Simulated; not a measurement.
The calculation's input:

```
crystal:
  lattice:
    - [3.7884, 0.0, 0.0]
    - [-1.8942, 3.2808506397, 0.0]
    - [0.0, 0.0, 5.9005]
  atoms:
    - { symbol: Ca, position: [0.0, 0.0, 0.5] }
    - { symbol: Mg, position: [0.6666666667, 0.3333333333, 0.0] }
basis:
  ecutwfc: 520.0
kpoints:
  mp_grid: { grid: [15, 15, 8] }
hamiltonian:
  xc: pbe
  pseudopotentials: { kind: paw }
scf:
  occupations: { method: gaussian, width: 0.15 }
output:
  forces: true
  stress: true
  eigenvalues: true
  write_density: true
  write_potential: true
  elf: true
  volumetric_format: npy
```

Launched as:

```sh
dft run input.yaml --threads 1 --pin off --max-ram 2048MiB --backend cpu --events-out ev --progress --plain --runs-dir out
```

Below, planes, directions and counts refer to the conventional cell (a = 3.79 Å, b = 3.79 Å, c = 5.90 Å, α = 90.00°, β = 90.00°, γ = 120.00°).

Space group P-6m2; a structure from a database of computed crystals, not necessarily the ambient phase; computed pressure about −2 GPa in this cell.

All numbers below come from an electronic-structure code, DFT PBE, scalar-relativistic, plane waves, PAW.

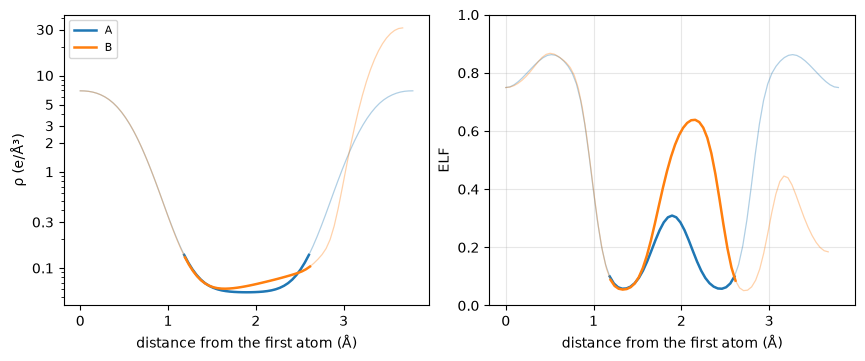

CaMg. Valence pseudo-density and electron localisation function along straight lines between neighbouring atoms. Thin, pale parts lie inside the atomic spheres.

The density is the valence pseudo-density of a PAW calculation; it isn't the true density close to the nuclei.

Which curve belongs to which contact (Ca–Ca and Ca–Mg)? The first atom named is at distance zero.

Answer. Curve A: Ca–Ca (3.79 Å): the density is about 0.06 e/Å³ at the midpoint; the ELF is about 0.30 at the midpoint: no localised pair shows between them. Curve B: Ca–Mg (3.67 Å): ρ at the midpoint is about 0.06 e/Å³; the ELF peaks at about 0.65 between the atoms.

Timing: the PBE single point behind this (2 atoms in its input) took 45 s of wall time on one thread of Arm Neoverse N1, with a peak memory of 0.47 GiB. The host was shared, and the program was a development build.
